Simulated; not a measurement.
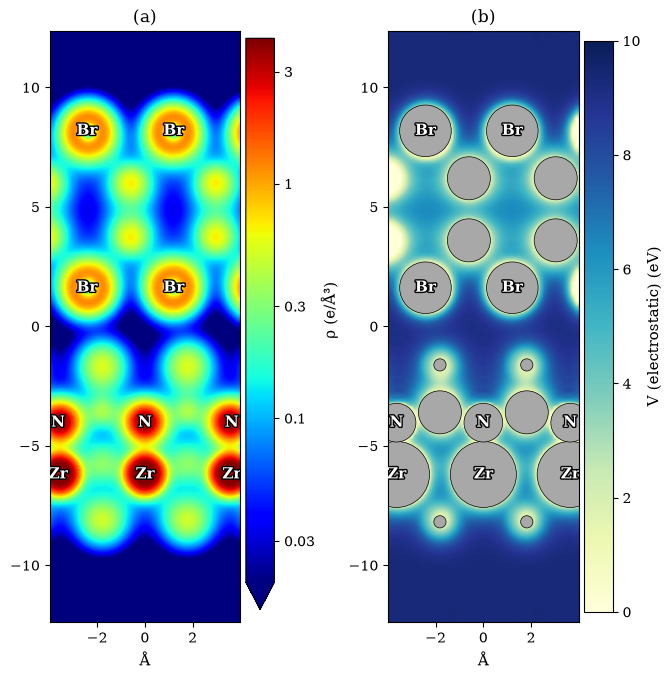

Figure. ZrBrN (slab). (a) valence electron density; (b) electrostatic potential (local pseudopotential plus Hartree) felt by an electron on the (010) plane of the calculation cell, a cut from vacuum to vacuum. Grey discs cover the atomic cores in the potential map.

These are results of DFT PBE+D3(BJ), scalar-relativistic, plane waves, PAW, not measurements.

Input file:

```
crystal:
  lattice:
    - [3.6348219614, 0.0, 0.0]
    - [-1.8174109807, 3.1478481568, 0.0]
    - [0.0, 0.0, 30.6356255345]
  atoms:
    - { symbol: Br, position: [0.0, 0.0, 0.1468878119] }
    - { symbol: Zr, position: [0.6666666667, 0.3333333333, 0.2116649168] }
    - { symbol: "N", position: [0.3333333333, 0.6666666667, 0.2257866151] }
    - { symbol: "N", position: [0.6666666667, 0.3333333333, 0.2823738189] }
    - { symbol: Zr, position: [0.3333333333, 0.6666666667, 0.2964955172] }
    - { symbol: Br, position: [0.0, 0.0, 0.3612726221] }
    - { symbol: Br, position: [0.0, 0.3333333333, 0.4667054293] }
    - { symbol: Zr, position: [-0.6666666667, 0.0, 0.5314825342] }
    - { symbol: "N", position: [-0.3333333333, -0.3333333333, 0.5456042325] }
    - { symbol: "N", position: [-0.6666666667, 0.0, 0.6021914363] }
    - { symbol: Zr, position: [-0.3333333333, -0.3333333333, 0.6163131347] }
    - { symbol: Br, position: [0.0, 0.3333333333, 0.6810902396] }
basis:
  ecutwfc: 420
kpoints:
  mp_grid: { grid: [9, 9, 1] }
hamiltonian:
  xc: pbe
  dispersion: d3bj
scf:
  occupations: { method: gaussian, width: 0.05 }
output:
  forces: true
  eigenvalues: true
  write_density: true
  write_potential: true
  elf: true
  volumetric_format: npy
efield:
  axis: 3
  dipole_correction: true
  ramp_width: 0.04
```

Command:

```sh
dft run input.yaml --threads 1 --pin off --max-ram 3072MiB --backend cpu --events-out ev --progress --plain --runs-dir out
```

> What do the fields say about this system?

Atoms in the plane: Zr, N and Br. Zr–N (2.17 Å): ρ at the midpoint is about 0.66 e/Å³. The density dies away to nearly zero in the vacuum. Outside the cores the potential energy rises away from the atoms and is highest in the vacuum; its zero is arbitrary.

> Does the calculation give a band gap?

It is gapped, with a Kohn–Sham gap of 1.5 eV on the k-point mesh (the band edges may lie off the mesh, which would make the gap smaller).

The PBE+D3(BJ) single point behind this (12 atoms in its input) took 82 s of wall time on one thread of Intel Xeon Platinum 8375C (Ice Lake), with a peak memory of 0.93 GiB. The host was shared, and the program was a development build.
